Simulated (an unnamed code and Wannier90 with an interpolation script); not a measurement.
# What G₀W₀ does to the density of states of BN

Qingsongite (BN), cubic, space group F4̄3m (No. 216), a = 3.615 Å. LDA levels and G₀W₀ quasiparticle levels, both computed with the unnamed code and interpolated to a dense mesh through Wannier functions; each level is drawn as a Gaussian (σ = 0.31 eV), and only the bands next to the gap are shown, the empty ones as far up as the interpolation can be trusted.

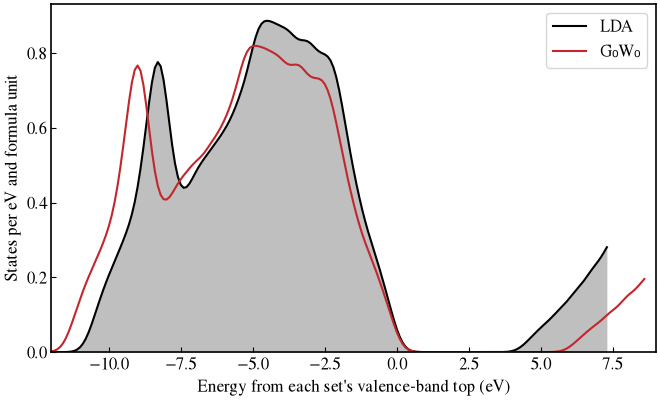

The quasiparticle correction widens the gap from 4.36 to 6.02 eV. The filled bands in the plot are 10.71 eV wide in LDA and 11.41 eV in G₀W₀. With larger bases and denser meshes the G₀W₀ gap would still shift a little. It also depends on the LDA levels that it starts from.

Measured cost of this study's runs, whether or not they are used above (LDA, BN, 2 atoms, k-mesh 10×10×10), on shared hosts:

| program | run | cutoff | empty bands | screening cutoff | frequencies | hardware | wall time |
| --- | --- | --- | --- | --- | --- | --- | --- |
| unnamed code | G0W0 | 420 eV | 54 | 160 eV | contour deformation | 14 threads of Arm Neoverse V2 | 59 s |

Each time is that of one step. Some steps read the files of earlier runs, which need not all be listed here.
